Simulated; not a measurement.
# LaPb₃: electron bands, by element

LaPb₃ in the cubic space group Pm3̄m; a = 4.893 Å. Calculated with the LDA+U functional (a plane-wave cutoff of 420 eV and 8 × 8 × 8 k-points). The size of the dots shows how much of each state lies on each element, as shares of the weight projected on atoms.

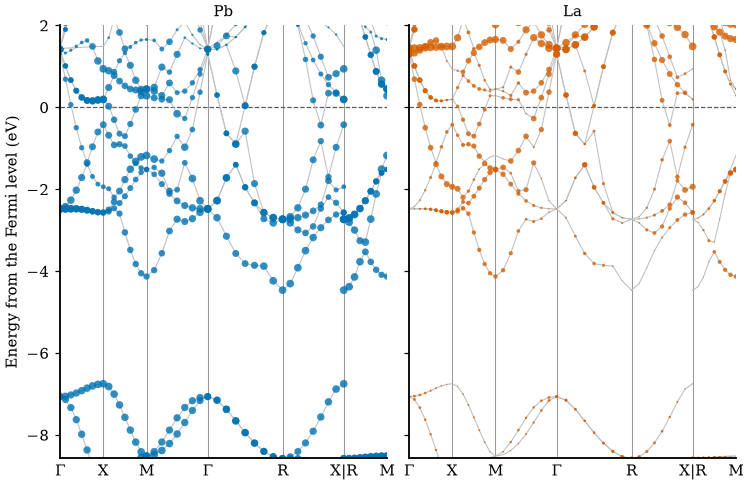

Within 0.3 eV of the Fermi level the states on these lines have 77 % of their weight on Pb and 23 % on La. The run leaves out spin–orbit coupling, which for Pb splits and shifts bands noticeably.

Measured cost: 14 s on 4 threads of Intel Xeon Platinum 8259CL at 2.50GHz (Skylake/Cascade Lake), shared host (SCF, states at listed k-points, bands and DOS, LDA+U, LaPb3, 4 atoms, k-mesh 8×8×8, cutoff 420 eV, dense mesh 10×10×10).
